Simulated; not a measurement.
# The crystal structure of BaAg₂Te₂

BaAg₂Te₂, orthorhombic, space group Pnma (No. 62), a = 10.616 Å, b = 4.526 Å and c = 11.519 Å. Cell and atoms were relaxed with LDA.

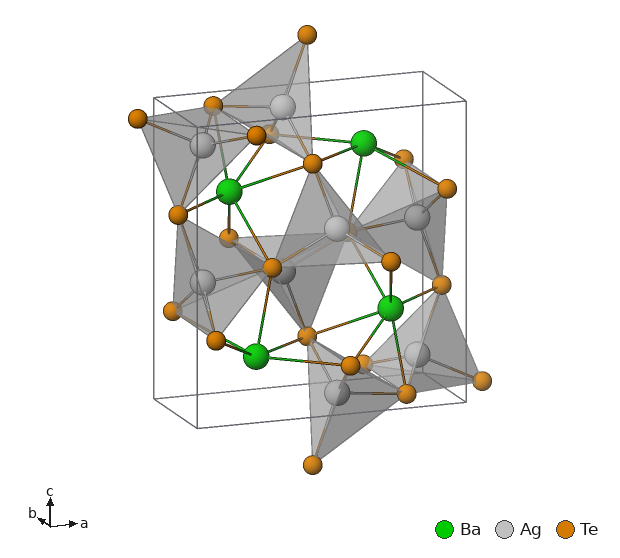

The Ag atoms sit inside the shaded polyhedra. The frame is the conventional cell. Atoms beyond the cell are drawn where they complete the neighbours of those inside.

Around each Ba lie seven Te, three at 3.39–3.42 Å and four at 3.61–3.65 Å. Each Ag has four Te neighbours, 2.72–2.85 Å away, at the corners of a distorted tetrahedron. The AgTe₄ tetrahedra share edges and corners with one another. Taken together, the bonds run through the whole crystal in three dimensions.

With 4 formula units in a cell of 553.5 Å³ the density is 7.30 g/cm³. Whether BaAg₂Te₂ takes this structure at room conditions isn't tested here.

Measured cost: 92 s on 4 threads of AMD EPYC 9R45 (Zen 5), shared host (cell relaxation, LDA, BaAg2Te2, 20 atoms, k-mesh 3×6×3, cutoff 420 eV).
